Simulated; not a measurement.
Geometry relaxation of AlN

System: AlN (Fm-3m, 2 atoms in the cell).
Method: DFT PBEsol, scalar-relativistic, plane waves, PAW, no spin polarisation.

The structure derives from a Materials Project entry. Figures and captions count atoms from 1; the log counts them from 0 in places.

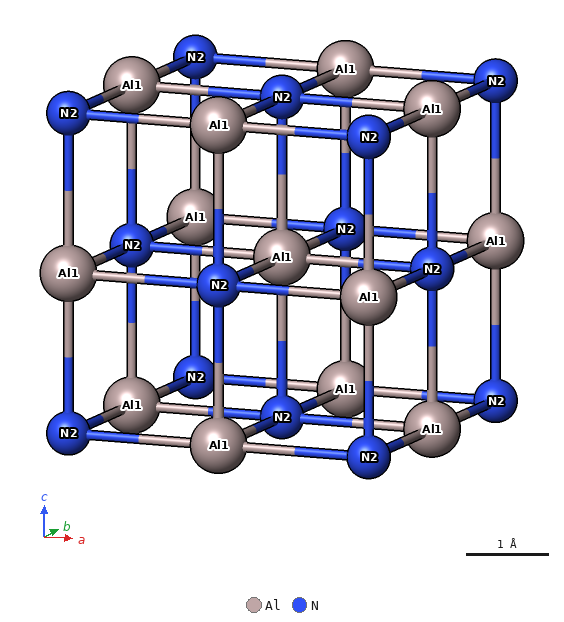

Fig. 1: The starting structure (ball-and-stick view of the cell 4 times as large as that of the calculation, set on its symmetry axes, seen slightly off an axis; atoms are numbered from 1 in the order of the input). Near neighbours in the crystal (not all of them lie inside the picture): Al has 6 N at 1.99 Å; N has 6 Al at 1.99 Å.

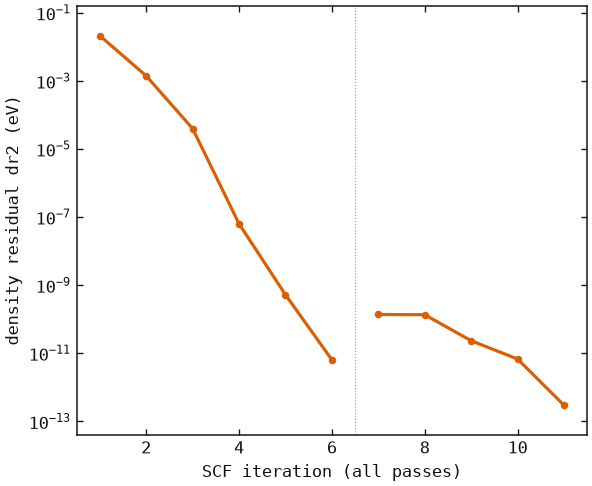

Fig. 2: Convergence of the self-consistent field: density residual dr2 against the SCF iteration. The dotted lines part the SCF passes of the relaxation: geometry steps, rejected trials and re-solves on a re-selected basis. The passes take 6 and 5 iterations.

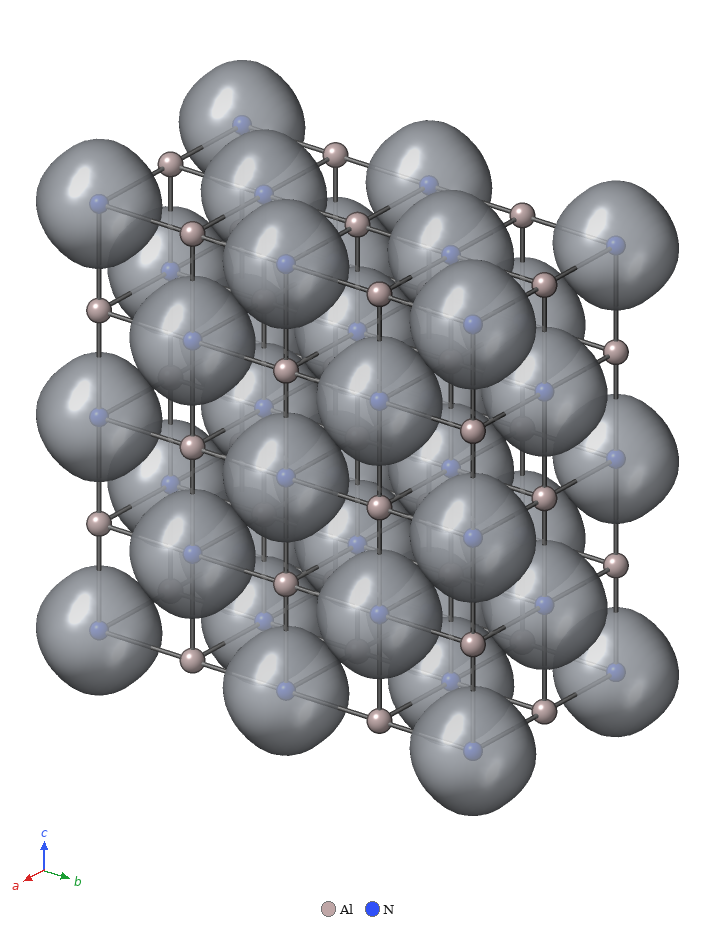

Fig. 3: Isosurface of the valence charge density (pseudo) at 0.4 e/Å³ (grey), seen at an oblique angle. Sticks mark near contacts. The outline is the cell set on symmetry axes. At this value the density breaks into separate islands; it holds about 70 % of the electrons treated as valence. On the grid the lowest density along these lines, outside the cores, is 0.46 e/Å³ (Al–N, 1.99 Å). Core electrons are frozen (PAW), so the fields are smoothed inside the atomic spheres.

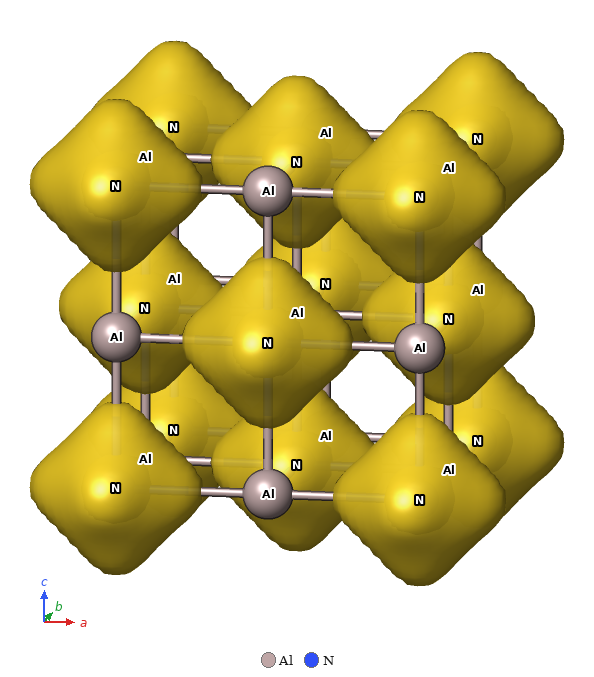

Fig. 4: Isosurface of the ELF at 0.7 (yellow), seen at an oblique angle. Only the valence region is drawn (cores and ρ < 0.01 e/Å³ removed). Sticks mark near contacts. The outline is the cell set on symmetry axes. Profiles from the grid: Al–N (1.99 Å): the ELF is about 0.80 at the midpoint.

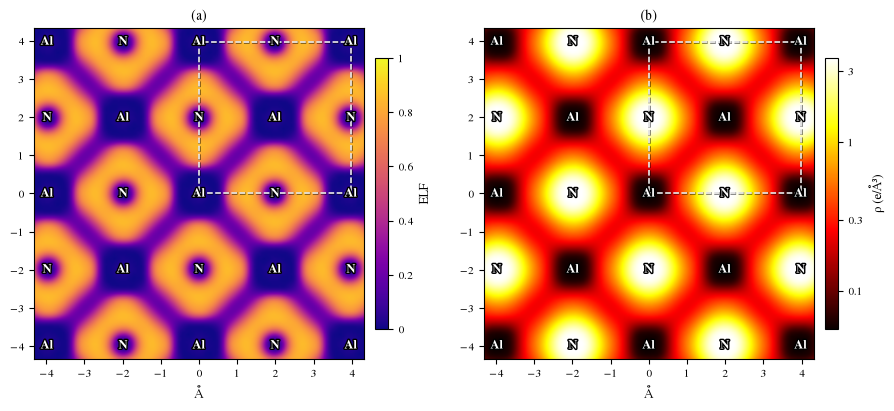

Fig. 5: (a) electron localisation function; (b) valence electron density on the (100) plane of the conventional cell. Al–N (1.99 Å): the density is about 0.56 e/Å³ at the midpoint; the ELF is about 0.80 at the midpoint. Away from the nuclei the density in this plane falls to 0.22 e/Å³ at its lowest.

These pictures come from the run below.

Input:
```yaml
crystal:
  lattice:
    - [0.0, 1.9892168054, 1.9892168054]
    - [1.9892168054, 0.0, 1.9892168054]
    - [1.9892168054, 1.9892168054, 0.0]
  atoms:
    - { symbol: Al, position: [0.5, 0.5, 0.5] }
    - { symbol: "N", position: [0.0, 0.0, 0.0] }
basis:
  ecutwfc: 420
kpoints:
  mp_grid: { grid: [10, 10, 10] }
hamiltonian:
  xc: pbesol
scf:
  occupations: { method: fixed }
output:
  forces: true
  stress: true
  eigenvalues: true
  write_density: true
  write_potential: true
  elf: true
  volumetric_format: npy
relax:
  adjacent_minimum: "off"
  f_tol: 0.002
  max_steps: 60
  cell: { stress_tol: 0.02, p_target: 14.5 }
```

Command:
```bash
dft run input.yaml --threads 1 --pin off --max-ram 2560MiB --backend cpu --events-out ev --progress --plain --runs-dir out
```

Output:
```
Engine: dft, x86_64-unknown-linux-gnu
Pseudopotentials: kind: paw
Pseudopotential: Al, paw, valence charge 3, recommended cutoff 420 eV (normal), Al.paw
Pseudopotential: N, paw, valence charge 5, recommended cutoff 420 eV (normal), N.paw
Functional definition: PBEsol
  exchange = pbesol_x
  correlation = pbesol_c
Crystal: 2 atoms, lattice volume = 15.743 Å³
Basis set: ecut = 420 eV, 331 PW (Γ), exchange–correlation on 40×40×40 points (8 copies of the dense FFT grid, shifted against one another)
Bands: 8, of which v1, the nominal top of the filled ones, is band 4 counted from 1 (3 counted from 0)
Symmetry: 48 space group operations
Space group: Fm-3m (ITA 225), of the structure as read, at distance tolerance 2.5e-5 Å
k-points: 47 of 1000
Non-local potential: Al, projectors of the file, l = 0: 2, l = 1: 2, l = 2: 1
Non-local potential: N, projectors of the file, l = 0: 2, l = 1: 2, l = 2: 1
PAW form: soft (Blöchl's): semilocal exchange-correlation on the pseudo side does not see the compensation charge
PAW frozen core: Al, regenerated for the run's functional, and the local potential with it (the file was generated under x = pbe(κ = 0.804, μ = 0.2195149727645171), c = pbe(β = 0.06672455060314922))
PAW frozen core: N, regenerated for the run's functional, and the local potential with it (the file was generated under x = pbe(κ = 0.804, μ = 0.2195149727645171), c = pbe(β = 0.06672455060314922))
PAW one-centre angular grid: Al, 110 points (default); XC on 64 Gauss nodes
PAW one-centre angular grid: N, 110 points (default); XC on 64 Gauss nodes
Initial density: superposition of atomic densities (neutral atoms: chi_scale 0, normalization atom), corrected by the library's trained network
Initial wavefunctions: pseudopotential atomic-orbital guess
Functional: x = pbesol(κ = 0.804, μ = 0.12345679012345678), c = pbesol(β = 0.046)
SCF iter   1: F=—  HF=-905.725064 eV  |F-HF|=—  |Δ(HF+E_count)|=         —  Δρ=1.21e-2  dr2=2.14e-2  ethr=1.77e-3  ⟨swp⟩=4.3  Hψ=2290  notcnv=0  defer=74
preconditioner: auto → none  [insulator: Δε(μ)=4.886 eV  Ē_g=17.288 eV  n_scr=0 (ndim 8)  ℏωp=26.5 eV  f_vac=0.000  ε∞_Penn≈3.3]
SCF iter   2: F=—  HF=-905.718607 eV  |F-HF|=—  |Δ(HF+E_count)|=   6.46e-3  Δρ=3.79e-3  dr2=1.41e-3  ethr=2.68e-4  ⟨swp⟩=2.6  Hψ=930  notcnv=0  defer=90
SCF iter   3: F=—  HF=-905.718171 eV  |F-HF|=—  |Δ(HF+E_count)|=   4.36e-4  Δρ=8.97e-4  dr2=3.98e-5  ethr=1.76e-5  ⟨swp⟩=2.4  Hψ=617  notcnv=0  defer=84
SCF iter   4: F=—  HF=-905.718180 eV  |F-HF|=—  |Δ(HF+E_count)|=   8.22e-6  Δρ=3.28e-5  dr2=6.35e-8  ethr=4.98e-7  ⟨swp⟩=1.1  Hψ=380  notcnv=0  defer=40
iter 5 did not close the SCF: its close was put off for the readings that it lacked (scf_convergence_deferred on its scf_iter line)
SCF iter   5: F=-905.718180 eV  HF=-905.718180 eV  |F-HF|=2.68e-10  |Δ(HF+E_count)|=   2.77e-8  Δρ=4.43e-6  dr2=5.23e-10  ethr=7.94e-10  ⟨swp⟩=2.4  Hψ=554  notcnv=0  defer=40
SCF iter   6: F=-905.718180 eV  HF=-905.718180 eV  |F-HF|=9.09e-13  |Δ(HF+E_count)|=  2.89e-10  Δρ=3.68e-7  dr2=6.40e-12  ethr=6.53e-12  ⟨swp⟩=6.0  Hψ=2385  notcnv=0
SCF 1 converged in 6 iterations: F = -905.718180 eV  dr2 = 6.40e-12
  greatest PAW one-centre occupation: 0.785 electrons in one spin orbital (limit 2), on the N atom at site 1 (counted from 0), in its partial waves of l = 0
relax step   1: F+E_penalty+E_count = -905.71817960 eV  Δ(F+E_penalty+E_count) = +0.000e0 eV  max|allowed force component| = 8.299e-31 eV/Å  Δτ_max = 0.0000 Å  P = +14.494 GPa  Ω = 15.743 Å³  (6 SCF iters, dr2 threshold 1.00e-7 eV, accepted)
Initial density: handed on by an earlier stage of this run
Initial wavefunctions: pseudopotential atomic-orbital guess (no wavefunctions were taken with the density)
iter 1 solved again at ethr=5.25e-9 eV; its pass at ethr=3.10e-3 eV (dr2=4.20e-7 eV) is discarded
SCF iter   1: F=—  HF=-905.718182 eV  |F-HF|=—  |Δ(HF+E_count)|=         —  Δρ=1.40e-6  dr2=1.38e-10  ethr=5.25e-9  ⟨swp⟩=3.0  Hψ=3424  notcnv=0  defer=76
preconditioner: auto → none  [insulator: Δε(μ)=5.034 eV  Ē_g=17.347 eV  n_scr=0 (ndim 8)  ℏωp=26.5 eV  f_vac=0.000  ε∞_Penn≈3.3]
SCF iter   2: F=—  HF=-905.718180 eV  |F-HF|=—  |Δ(HF+E_count)|=   2.36e-6  Δρ=1.17e-6  dr2=1.35e-10  ethr=1.73e-12  ⟨swp⟩=3.1  Hψ=685  notcnv=0  defer=76
SCF iter   3: F=—  HF=-905.718180 eV  |F-HF|=—  |Δ(HF+E_count)|=  2.83e-11  Δρ=5.78e-7  dr2=2.33e-11  ethr=1.69e-12  ⟨swp⟩=1.8  Hψ=472  notcnv=0  defer=76
SCF iter   4: F=—  HF=-905.718180 eV  |F-HF|=—  |Δ(HF+E_count)|=  1.25e-12  Δρ=3.24e-7  dr2=6.74e-12  ethr=1.00e-12  ⟨swp⟩=1.0  Hψ=376  notcnv=0  defer=76
SCF iter   5: F=-905.718180 eV  HF=-905.718180 eV  |F-HF|=2.27e-13  |Δ(HF+E_count)|=  1.82e-12  Δρ=6.60e-8  dr2=2.96e-13  ethr=1.00e-12  ⟨swp⟩=7.6  Hψ=2061  notcnv=0
SCF 2 converged in 5 iterations: F = -905.718180 eV  dr2 = 2.96e-13
relax step   2: F+E_penalty+E_count = -905.71817960 eV  Δ(F+E_penalty+E_count) = -3.411e-13 eV  max|allowed force component| = 6.985e-31 eV/Å  Δτ_max = 0.0000 Å  P = +14.494 GPa  Ω = 15.743 Å³  stress off target by 6.24e-3 GPa  SCF on the basis re-selected at this cell (its energy is not comparable with the rows above)  (5 SCF iters)
basis re-selected at this cell: Δ(F+E_penalty+E_count) = -3.411e-13 eV, ΔP = +0.000 GPa vs the last step (what re-selecting the basis moved, of the pressure what is left beyond the Pulay correction that the steps carried, after the strain that the cell walked since its last selection, with what the two solves' SCF thresholds leave and, on support functions, any second-order correction that the steps lacked; it is no measure of the basis error at this ecutwfc). This SCF's stress stands 6.24e-3 GPa from its target on what of the cell is left free (relax.cell.stress_tol is 2.00e-2 GPa) and its largest allowed force component is 6.98e-31 eV/Å (relax.f_tol is 2.00e-3 eV/Å): within both
SCF converged after 5 iterations
Free energy (F): -905.718180 eV
Harris-Foulkes:  -905.718180 eV  (|F-HF|=2.27e-13)
Internal energy: -905.718180 eV  (E = F + TS)
E sigma→0 (E₀):  -905.718180 eV
Fermi energy:    11.851523 eV
--- Per-component energies (eV) ---
  E_band       = 42.253611
  E_kinetic    = 164.994675
  E_local      = -163.519998  (includes V_loc(G=0)·N_el)
  E_nonlocal   = 54.902332
  E_hartree    = 59.891130
  E_xc         = -102.966754
  E_vxc        = -110.513461  (∫ρ·V_xc dr)
  E_paw        = -577.796123  (= ΣΔE_a)
  E_vpaw       = -23.392284  (= ΣTr[D̂ρ^β])
  E_aug_tail   = 0.000093  (compensation charges beyond the density's cutoff)
  E_ewald      = -341.270772
  E_core_change = 0.047238  (= ΣΔE_core)
  E_smearing   = -0.000000  (= −TS)
  E_closure    = 0.000000  (closes the sum)
  Σ components = -905.718180   (vs F -905.718180, Δ=0.00e0)
--- Forces (eV/Å), atoms counted from 1 ---
  atom   1  Al     0.00000000    -0.00000000    -0.00000000
  atom   2  N     -0.00000000     0.00000000     0.00000000
  max |Σ_I F_I| component: 4.44e-31 eV/Å
--- Stress (GPa, compression-positive) ---
       14.493759       0.000000      -0.000000
        0.000000      14.493759       0.000000
        0.000000      -0.000000      14.493759
  P = ⅓ Tr σ = 14.4938 GPa (144.938 kbar)
--- Band table (eV; the first three rows and the last of 47) ---
  k-point 0: bands = ["-6.1338", "11.8515", "11.8515", "11.8515", "18.2122", "23.9855", "23.9855", "23.9855"]
  k-point 1: bands = ["-5.9179", "10.8233", "11.7164", "11.7164", "18.8003", "23.1074", "24.3143", "24.3143"]
  k-point 2: bands = ["-5.2887", "8.6091", "11.3886", "11.3886", "19.2588", "22.8175", "24.6390", "24.6390"]
  k-point 46: bands = ["-1.4188", "5.2146", "6.5395", "7.8747", "19.9156", "21.1654", "24.0915", "25.2250"]
--- Relaxed structure (1 steps of the walk, 1 accepted, 1 SCFs on fresh bases) ---
  F+E_penalty+E_count = -905.71817960 eV   max|allowed force component| = 6.985e-31 eV/Å   (the final SCF, on the basis selected at the relaxed cell)
  cell:  # Å, volume = 15.7426 Å³
    - [0.0, 1.9892168054, 1.9892168054]
    - [1.9892168054, 0.0, 1.9892168054]
    - [1.9892168054, 1.9892168054, 0.0]
  atoms:
    - { symbol: Al, position: [0.5, 0.5, 0.5] }
    - { symbol: N, position: [0.0, 0.0, 0.0] }
```

Trajectory as extended XYZ (Å, eV, eV/Å), 2 frames, from step=1 to step=2:
```
2
Lattice="0.0000 1.9892 1.9892 1.9892 0.0000 1.9892 1.9892 1.9892 0.0000" Properties=species:S:1:pos:R:3:forces:R:3 step=1 energy=-905.71818 pressure_GPa=14.49
Al    1.9892    1.9892    1.9892    0.0000   0.0000   0.0000
N     0.0000    0.0000    0.0000    0.0000   0.0000   0.0000
2
Lattice="0.0000 1.9892 1.9892 1.9892 0.0000 1.9892 1.9892 1.9892 0.0000" Properties=species:S:1:pos:R:3:forces:R:3 step=2 energy=-905.71818 pressure_GPa=14.49
Al    1.9892    1.9892    1.9892    0.0000   0.0000   0.0000
N     0.0000    0.0000    0.0000    0.0000   0.0000   0.0000
```

Results in brief:

| quantity | value |
| --- | --- |
| outcome | converged |
| space group (tolerance 0.01 Å) | Fm-3m (225) |
| electrons treated | 8 |
| free energy | −905.7182 eV |
| Fermi energy | 11.852 eV |
| gap on the k-point mesh | 5.03 eV |
| pressure | 14.49 GPa |
| final volume | 15.74 Å³ |
| largest force (length of the vector) at the end | under 0.001 eV/Å |
| final cell | a = 2.813 Å, b = 2.813 Å, c = 2.813 Å, α = 60.00°, β = 60.00°, γ = 60.00° |
| hardware | 1 thread of Intel Xeon @ 2.70GHz, 189 GiB of memory available, shared host |
| wall time | 1.8 s |
| peak memory | 0.29 GiB |

Remarks:

The cell was relaxed to the target pressure of the input; what is minimised is then the enthalpy E + pV.
